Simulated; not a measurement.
## C₃H₉N: single-point calculation

The run: single-point calculation of C₃H₉N, multiplicity 7. Method and program: UKS PBEsol/6-31++G**.

Some settings of this run were made unusual or wrong on purpose. The geometry comes from this level: PBE0-D4/def2-TZVP. Figures and captions count atoms from 1; the log counts them from 0 in places.

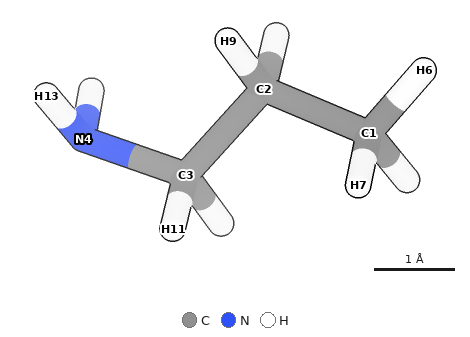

Fig. 1: The structure as given in the input (stick view, seen at a tilt; atoms are numbered from 1 in the order of the input).

**The input**
```yaml
crystal:
  periodic: [false, false, false]
  atoms:
    - {symbol: C, position_ang: [-1.080918, 1.226959, -0.560916]}
    - {symbol: C, position_ang: [-0.423441, 0.223585, 0.370808]}
    - {symbol: C, position_ang: [0.722126, -0.532170, -0.290109]}
    - {symbol: N, position_ang: [1.404857, -1.512418, 0.535924]}
    - {symbol: H, position_ang: [-1.490943, 0.732593, -1.446203]}
    - {symbol: H, position_ang: [-1.898909, 1.758271, -0.069836]}
    - {symbol: H, position_ang: [-0.360811, 1.973979, -0.906832]}
    - {symbol: H, position_ang: [-1.167623, -0.499179, 0.726616]}
    - {symbol: H, position_ang: [-0.043486, 0.735639, 1.263122]}
    - {symbol: H, position_ang: [0.348325, -1.044834, -1.183740]}
    - {symbol: H, position_ang: [1.468360, 0.185605, -0.649368]}
    - {symbol: H, position_ang: [0.750849, -2.213189, 0.864243]}
    - {symbol: H, position_ang: [1.792015, -1.069540, 1.360891]}
basis:
  gaussian: {orbitals: "6-31++G**"}
magnetization: {spin_polarized: true, initial_magnetization: 6}
hamiltonian: {xc: {name: PBEsol}, pseudopotentials: {relativity: scalar}}
output: {forces: true}
```

Run on 4 threads of Arm Neoverse V2, 23 GiB of memory available, shared host.

Command:
```bash
dft run in.yaml --threads 4 --pin off --events-out ev --progress --plain --max-ram 10444MiB
```

**What the program printed**
```
Functional definition: PBEsol
  name "PBEsol"
  cite "Perdew et al., Phys. Rev. Lett. 100, 136406 (2008) doi:10.1103/PhysRevLett.100.136406"
  cite "Perdew, Burke & Ernzerhof, Phys. Rev. Lett. 77, 3865 (1996) doi:10.1103/PhysRevLett.77.3865"
  parent pbesol
  exchange = pbesol_x
  correlation = pbesol_c
1348 factors; their error is unknown
mean field evaluation 1: about -4676.9716 eV, gradient 6.1e1 eV
mean field evaluation 2: about -4604.5258 eV, gradient 1.2e2 eV
mean field evaluation 4: about -4669.8097 eV, gradient 6.4e1 eV
mean field evaluation 8: about -4699.9843 eV, gradient 6.6e0 eV
mean field evaluation 16: about -4700.2111 eV, gradient 3.0e-2 eV
mean field evaluation 32: about -4700.2111 eV, gradient 6.6e-6 eV
mean field evaluation 64: about -4699.9594 eV, gradient 2.9e0 eV
mean field evaluation 96: about -4699.1104 eV, gradient 1.7e0 eV
mean field -4700.21113629 eV, -172.7295733413 hartree, gradient 6.6e-6 eV, S^2 12.003078; 10 other end points of the search recorded, 0 dependent functions left out
the calculation of the forces begins
reference -4700.21118620 eV, -172.7295751754 hartree; 20, 14 occupied and 110, 116 virtual orbitals, 1348 factors
Total energy: -4700.21118620 eV, -172.7295751754 hartree
Relativity: scalar
Atom 0 at    -1.080918     1.226959    -0.560916 Å, force     1.168859    -2.436345     3.162467 eV/Å
Atom 1 at    -0.423441     0.223585     0.370808 Å, force     1.914428     1.349684    -7.118254 eV/Å
Atom 2 at     0.722126    -0.532170    -0.290109 Å, force     0.152339    -1.199149     2.441116 eV/Å
Atom 3 at     1.404857    -1.512418     0.535924 Å, force    -1.628063     2.101878    -1.427086 eV/Å
Atom 4 at    -1.490943     0.732593    -1.446203 Å, force    -1.470757    -1.664699    -1.254396 eV/Å
Atom 5 at    -1.898909     1.758271    -0.069836 Å, force    -1.849669     1.551744     0.303263 eV/Å
Atom 6 at    -0.360811     1.973979    -0.906832 Å, force     1.731268     1.852474     0.273978 eV/Å
Atom 7 at    -1.167623    -0.499179     0.726616 Å, force    -2.615482    -2.556509     0.738181 eV/Å
Atom 8 at    -0.043486     0.735639     1.263122 Å, force     1.550805     2.020373     2.726690 eV/Å
Atom 9 at     0.348325    -1.044834    -1.183740 Å, force    -1.113859    -0.854813    -1.838289 eV/Å
Atom 10 at     1.468360     0.185605    -0.649368 Å, force     1.293069     1.789409    -0.689688 eV/Å
Atom 11 at     0.750849    -2.213189     0.864243 Å, force    -1.561540    -3.168430     0.389389 eV/Å
Atom 12 at     1.792015    -1.069540     1.360891 Å, force     2.428603     1.214384     2.292628 eV/Å
Dipole moment:    -0.017973     0.159377    -0.329076 e Å
```

**What the run reported**

| quantity | value |
| --- | --- |
| outcome | converged |
| total energy | −4700.2112 eV |
| ⟨S²⟩ | 12.003 |
| SCF solution under orbital rotations | stable |
| largest force (length of the vector) | 7.494 eV/Å |
| dipole moment | 1.76 D |
| wall time | 8 s (CPU time 29 s) |
| peak memory | 0.46 GiB |

**Diagnosis**

A setting was made wrong on purpose: spin. The run converged all the same; its numbers are those of the faulty input and shouldn't be used.
